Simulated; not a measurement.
# PbBrF seen along its three axes

PbBrF in the tetragonal space group P4/nmm; a = 4.145 Å and c = 7.561 Å. This is the relaxed structure, by PBEsol.

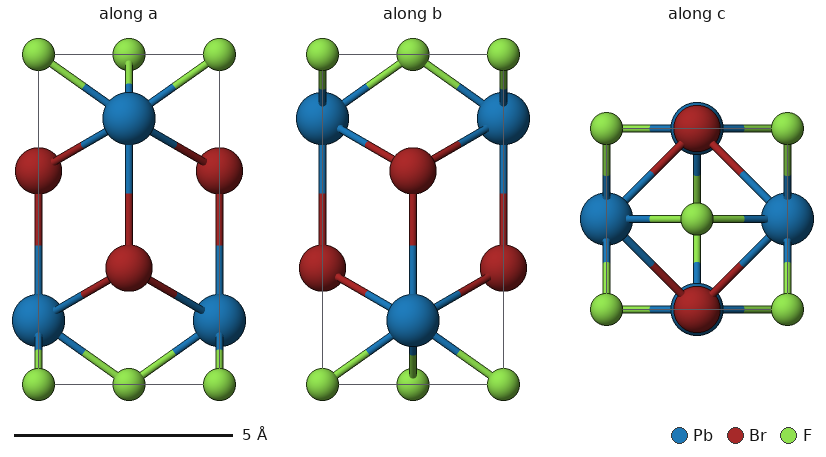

Down c the outline of the cell is a square, 4.15 Å on a side. The other two views show the cell's height c = 7.56 Å.

Atoms that lie behind one another merge in such a view: the 18 balls drawn show at 12 places down a, 12 places down b and 9 places down c.

The run says nothing on whether this crystal structure is the stable one.

The run (cell relaxation, PBEsol, PbBrF, 6 atoms, k-mesh 8×8×4, cutoff 420 eV) took 31 s on 8 threads of Arm Neoverse N1, shared host.
